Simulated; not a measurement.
# GeBr₃F: a short trajectory

Aim: follow GeBr₃F for 30 steps with a Nosé-Hoover thermostat (1500 K) and see how far bonds stretch and how energy moves between motion and potential.

The runs use an electronic-structure code, Gaussian basis; revPBE/6-31G* with D4 dispersion.

## 1. The relaxed structure

The structure was relaxed beforehand with PBE0-D4 in a triple-zeta def2 set.

SMILES `[F][Ge]([Br])([Br])[Br]`, 5 atoms, charge 0, spin multiplicity 1.

Atoms are counted from 1 here; the program's logs count them from 0.

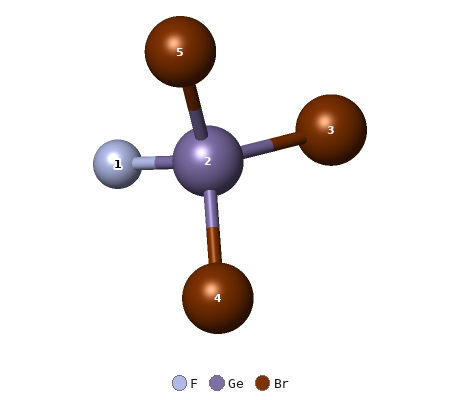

The structure; fluorine light blue, germanium purple, bromine brown; atoms are numbered from 1 in the order of the file.

As a file:

```xyz
5
charge 0, multiplicity 1
F     0.2069   -1.4709    0.9885
Ge    0.0165   -0.0627    0.0246
Br   -1.3019    1.3701    1.1847
Br   -0.9563   -0.7073   -1.9184
Br    2.0848    0.7972   -0.3210
```

## 2. Dynamics

File in.yaml:

```yaml
crystal:
  periodic: [false, false, false]
  atoms:
    - {symbol: F, position_ang: [0.206886, -1.470929, 0.988533]}
    - {symbol: Ge, position_ang: [0.016468, -0.062701, 0.024577]}
    - {symbol: Br, position_ang: [-1.301869, 1.370105, 1.184723]}
    - {symbol: Br, position_ang: [-0.956271, -0.707322, -1.918390]}
    - {symbol: Br, position_ang: [2.084785, 0.797248, -0.321043]}
basis:
  gaussian: {orbitals: "6-31G*"}
hamiltonian: {xc: {name: revPBE}, dispersion: d4}
md: {timestep: 0.5 fs, n_steps: 30, ensemble: nvt_nose_hoover, temperature: 1500, initial_velocities: maxwell_boltzmann, seed: 739}
```

Command:

```bash
> dft run in.yaml --threads 4 --pin off --events-out ev --progress --plain --max-ram 11315MiB
```

Standard output:

```text
Functional definition: revPBE
  name "revPBE"
  cite "Zhang & Yang, Phys. Rev. Lett. 80, 890 (1998) doi:10.1103/PhysRevLett.80.890"
  cite "Perdew, Burke & Ernzerhof, Phys. Rev. Lett. 77, 3865 (1996) doi:10.1103/PhysRevLett.77.3865"
  parameter kappa = 1.245
  parameter beta = 0.06672455060314922
  exchange = pbe_x(kappa = kappa, mu = beta*pi^2/3)
  correlation = pbe_c(beta = beta)
1545 factors; their error is unknown
mean field evaluation 1: about -269321.3001 eV, gradient 3.7e1 eV
mean field evaluation 2: about -269308.8861 eV, gradient 9.7e1 eV
mean field evaluation 4: about -269323.2505 eV, gradient 5.7e0 eV
mean field evaluation 8: about -269323.2588 eV, gradient 1.9e-1 eV
mean field evaluation 16: about -269323.2588 eV, gradient 8.9e-6 eV
mean field -269323.25883543 eV, -9897.4472083404 hartree, gradient 8.9e-6 eV, S^2 0.000000; 0 other end points of the search recorded, 0 dependent functions left out
the calculation of the forces begins
reference -269323.25888163 eV, -9897.4472100382 hartree; 73, 73 occupied and 82, 82 virtual orbitals, 1545 factors
md step     0: t =     0.00 fs  T =  1500.0 K  F+E_penalty+E_count = -269323.77673587 eV  E_kin = 0.581670 eV  conserved = -269323.19506587 eV  (26 SCF iters)
these checks for a lower state are left out or cut short: starts, cluster_reference, orbital_swaps, neighbouring_geometries, increment
1545 factors; their error is unknown
mean field -269323.24664203 eV, -9897.4467602415 hartree, gradient 1.1e-5 eV, S^2 0.000000; 0 other end points of the search recorded, 0 dependent functions left out
the calculation of the forces begins
reference -269323.24668824 eV, -9897.4467619397 hartree; 73, 73 occupied and 82, 82 virtual orbitals, 1545 factors
md step     1: t =     0.50 fs  T =  1470.2 K  F+E_penalty+E_count = -269323.76516648 eV  E_kin = 0.570097 eV  conserved = -269323.19506913 eV  (29 SCF iters)
these checks for a lower state are left out or cut short: starts, cluster_reference, orbital_swaps, neighbouring_geometries, increment
1545 factors; their error is unknown
mean field -269323.23060871 eV, -9897.4461710276 hartree, gradient 1.1e-5 eV, S^2 0.000000; 0 other end points of the search recorded, 0 dependent functions left out
the calculation of the forces begins
reference -269323.23065493 eV, -9897.4461727262 hartree; 73, 73 occupied and 82, 82 virtual orbitals, 1545 factors
md step     2: t =     1.00 fs  T =  1430.4 K  F+E_penalty+E_count = -269323.74974221 eV  E_kin = 0.554677 eV  conserved = -269323.19506639 eV  (29 SCF iters)
[... from here on, the SCF cycles and remarks between the steps are left out ...]
md step     3: t =     1.50 fs  T =  1381.0 K  F+E_penalty+E_count = -269323.73058128 eV  E_kin = 0.535527 eV  conserved = -269323.19505676 eV  (29 SCF iters)
md step     4: t =     2.00 fs  T =  1322.6 K  F+E_penalty+E_count = -269323.70790995 eV  E_kin = 0.512877 eV  conserved = -269323.19503960 eV  (29 SCF iters)
md step     5: t =     2.50 fs  T =  1256.0 K  F+E_penalty+E_count = -269323.68207097 eV  E_kin = 0.487070 eV  conserved = -269323.19501448 eV  (29 SCF iters)
md step     6: t =     3.00 fs  T =  1182.6 K  F+E_penalty+E_count = -269323.65352903 eV  E_kin = 0.458571 eV  conserved = -269323.19498132 eV  (28 SCF iters)
md step     7: t =     3.50 fs  T =  1103.6 K  F+E_penalty+E_count = -269323.62287043 eV  E_kin = 0.427968 eV  conserved = -269323.19494001 eV  (28 SCF iters)
md step     8: t =     4.00 fs  T =  1021.1 K  F+E_penalty+E_count = -269323.59079836 eV  E_kin = 0.395962 eV  conserved = -269323.19489229 eV  (28 SCF iters)
md step     9: t =     4.50 fs  T =   937.0 K  F+E_penalty+E_count = -269323.55811619 eV  E_kin = 0.363357 eV  conserved = -269323.19483904 eV  (28 SCF iters)
md step    10: t =     5.00 fs  T =   853.7 K  F+E_penalty+E_count = -269323.52570728 eV  E_kin = 0.331033 eV  conserved = -269323.19478212 eV  (28 SCF iters)
md step    11: t =     5.50 fs  T =   773.4 K  F+E_penalty+E_count = -269323.49450504 eV  E_kin = 0.299921 eV  conserved = -269323.19472376 eV  (28 SCF iters)
md step    12: t =     6.00 fs  T =   698.8 K  F+E_penalty+E_count = -269323.46545719 eV  E_kin = 0.270966 eV  conserved = -269323.19466669 eV  (28 SCF iters)
md step    13: t =     6.50 fs  T =   632.0 K  F+E_penalty+E_count = -269323.43948466 eV  E_kin = 0.245086 eV  conserved = -269323.19461373 eV  (28 SCF iters)
md step    14: t =     7.00 fs  T =   575.4 K  F+E_penalty+E_count = -269323.41743812 eV  E_kin = 0.223128 eV  conserved = -269323.19456748 eV  (28 SCF iters)
md step    15: t =     7.50 fs  T =   530.8 K  F+E_penalty+E_count = -269323.40005543 eV  E_kin = 0.205827 eV  conserved = -269323.19453072 eV  (29 SCF iters)
md step    16: t =     8.00 fs  T =   499.7 K  F+E_penalty+E_count = -269323.38792167 eV  E_kin = 0.193768 eV  conserved = -269323.19450555 eV  (29 SCF iters)
md step    17: t =     8.50 fs  T =   483.1 K  F+E_penalty+E_count = -269323.38143710 eV  E_kin = 0.187348 eV  conserved = -269323.19449375 eV  (29 SCF iters)
md step    18: t =     9.00 fs  T =   481.6 K  F+E_penalty+E_count = -269323.38079317 eV  E_kin = 0.186761 eV  conserved = -269323.19449548 eV  (27 SCF iters)
md step    19: t =     9.50 fs  T =   495.1 K  F+E_penalty+E_count = -269323.38596288 eV  E_kin = 0.191981 eV  conserved = -269323.19451046 eV  (29 SCF iters)
md step    20: t =    10.00 fs  T =   522.9 K  F+E_penalty+E_count = -269323.39670338 eV  E_kin = 0.202768 eV  conserved = -269323.19453852 eV  (29 SCF iters)
md step    21: t =    10.50 fs  T =   563.9 K  F+E_penalty+E_count = -269323.41256849 eV  E_kin = 0.218681 eV  conserved = -269323.19457766 eV  (30 SCF iters)
md step    22: t =    11.00 fs  T =   616.6 K  F+E_penalty+E_count = -269323.43293557 eV  E_kin = 0.239103 eV  conserved = -269323.19462498 eV  (30 SCF iters)
md step    23: t =    11.50 fs  T =   678.9 K  F+E_penalty+E_count = -269323.45704225 eV  E_kin = 0.263275 eV  conserved = -269323.19467863 eV  (29 SCF iters)
md step    24: t =    12.00 fs  T =   748.7 K  F+E_penalty+E_count = -269323.48402459 eV  E_kin = 0.290339 eV  conserved = -269323.19473545 eV  (29 SCF iters)
md step    25: t =    12.50 fs  T =   823.6 K  F+E_penalty+E_count = -269323.51296199 eV  E_kin = 0.319380 eV  conserved = -269323.19479267 eV  (29 SCF iters)
md step    26: t =    13.00 fs  T =   901.2 K  F+E_penalty+E_count = -269323.54292193 eV  E_kin = 0.349466 eV  conserved = -269323.19485006 eV  (29 SCF iters)
md step    27: t =    13.50 fs  T =   979.1 K  F+E_penalty+E_count = -269323.57299024 eV  E_kin = 0.379692 eV  conserved = -269323.19490091 eV  (29 SCF iters)
md step    28: t =    14.00 fs  T =  1055.3 K  F+E_penalty+E_count = -269323.60231867 eV  E_kin = 0.409207 eV  conserved = -269323.19494575 eV  (29 SCF iters)
md step    29: t =    14.50 fs  T =  1127.6 K  F+E_penalty+E_count = -269323.63014287 eV  E_kin = 0.437249 eV  conserved = -269323.19498338 eV  (28 SCF iters)
these checks for a lower state are left out or cut short: starts, cluster_reference, orbital_swaps, neighbouring_geometries, increment
1545 factors; their error is unknown
mean field -269323.13835629 eV, -9897.4427808140 hartree, gradient 1.5e-5 eV, S^2 0.000000; 0 other end points of the search recorded, 0 dependent functions left out
the calculation of the forces begins
reference -269323.13840263 eV, -9897.4427825169 hartree; 73, 73 occupied and 82, 82 virtual orbitals, 1545 factors
1545 factors; their error is unknown
mean field evaluation 256: about -269323.1384 eV, gradient 2.0e-3 eV
mean field -269323.13835629 eV, -9897.4427808139 hartree, gradient 1.4e-5 eV, S^2 0.000000; 1 other end points of the search recorded, 0 dependent functions left out
the calculation of the forces begins
reference -269323.13840263 eV, -9897.4427825169 hartree; 73, 73 occupied and 82, 82 virtual orbitals, 1545 factors
md step    30: t =    15.00 fs  T =  1194.4 K  F+E_penalty+E_count = -269323.65580429 eV  E_kin = 0.463157 eV  conserved = -269323.19501333 eV  (27 SCF iters)
Total energy: -269323.65585063 eV, -9897.4617983799 hartree
Atom 0 at     0.102730    -1.432220     1.008285 Å, force     0.374793    -2.302197     1.502724 eV/Å
Atom 1 at     0.004051    -0.105964     0.002025 Å, force     0.618697     2.308847    -0.786863 eV/Å
Atom 2 at    -1.272510     1.361839     1.177462 Å, force    -0.422698     0.516496     0.261305 eV/Å
Atom 3 at    -0.980882    -0.715876    -1.915157 Å, force    -0.377139    -0.297043    -0.939998 eV/Å
Atom 4 at     2.116088     0.844190    -0.301211 Å, force    -0.193653    -0.226103    -0.037167 eV/Å
Dipole moment:    -0.049462     0.043945    -0.153096 e Å
```

It took 58 s on 4 threads of Arm Neoverse V2, shared host; peak memory 0.27 GiB.

## 3. Frames and traces

Every 2 steps, with energies from the start:

| time (fs) | T (K) | potential (meV) | conserved (meV) | F1–Ge2 (Å) |
| --- | --- | --- | --- | --- |
| 0.0 | 1500 | 0.0 | 0.00 | 1.717 |
| 1.0 | 1430 | 27.0 | 0.00 | 1.695 |
| 2.0 | 1323 | 68.8 | 0.03 | 1.674 |
| 3.0 | 1183 | 123.2 | 0.09 | 1.655 |
| 4.0 | 1021 | 185.9 | 0.17 | 1.638 |
| 5.0 | 854 | 251.0 | 0.28 | 1.623 |
| 6.0 | 699 | 311.3 | 0.40 | 1.611 |
| 7.0 | 575 | 359.3 | 0.50 | 1.603 |
| 8.0 | 500 | 388.8 | 0.56 | 1.599 |
| 9.0 | 482 | 395.9 | 0.57 | 1.598 |
| 10.0 | 523 | 380.0 | 0.53 | 1.601 |
| 11.0 | 617 | 343.8 | 0.44 | 1.608 |
| 12.0 | 749 | 292.7 | 0.33 | 1.619 |
| 13.0 | 901 | 233.8 | 0.22 | 1.632 |
| 14.0 | 1055 | 174.4 | 0.12 | 1.649 |
| 15.0 | 1194 | 120.9 | 0.05 | 1.668 |

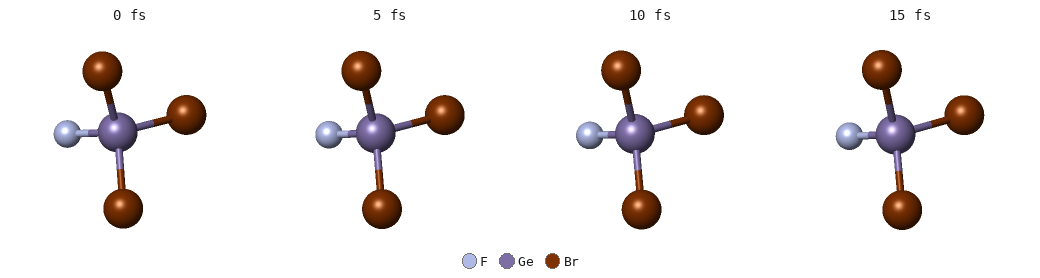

Four frames; sticks are those of the first frame.

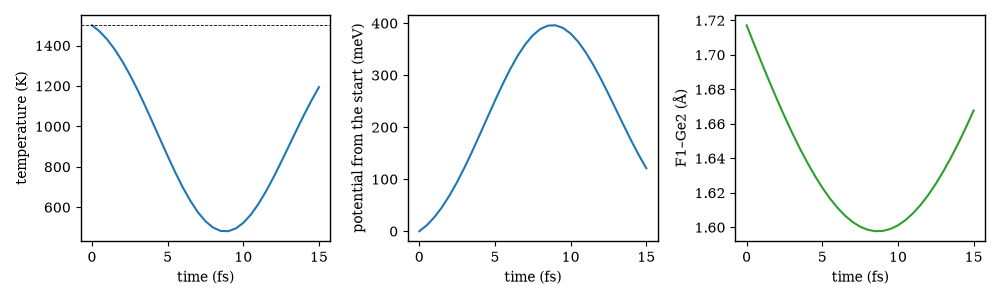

Temperature (the set value dashed), potential energy and the bond that swings most.

Positions (Å) and forces (eV/Å) at 15.0 fs:

```xyz
5

F     0.103   -1.432    1.008    0.375   -2.302    1.503
Ge    0.004   -0.106    0.002    0.619    2.309   -0.787
Br   -1.273    1.362    1.177   -0.423    0.516    0.261
Br   -0.981   -0.716   -1.915   -0.377   -0.297   -0.940
Br    2.116    0.844   -0.301   -0.194   -0.226   -0.037
```

## 4. Results

| quantity | value |
| --- | --- |
| length | 30 steps of 0.5 fs |
| temperature, first and last frame | 1500, 1194 K |
| temperature, second half | mean 731 K, from 482 to 1194 K |
| swing of the potential | 396 meV |
| largest change of the conserved energy | 0.57 meV |
| range of F1–Ge2 | 1.598 to 1.717 Å |

**Reading.** From 1500 K at the start the temperature swings between 482 and 1500 K: with 5 atoms it has no steady value yet; energy flows between kinetic and potential parts, and any thermostat adds or takes heat. The conserved energy moves by 0.57 meV, 0.1 % of the potential's swing, so the step is short enough for this stretch. F1–Ge2 swings most, by 0.12 Å; no bond breaks. A run of 15 fs gives no averages.
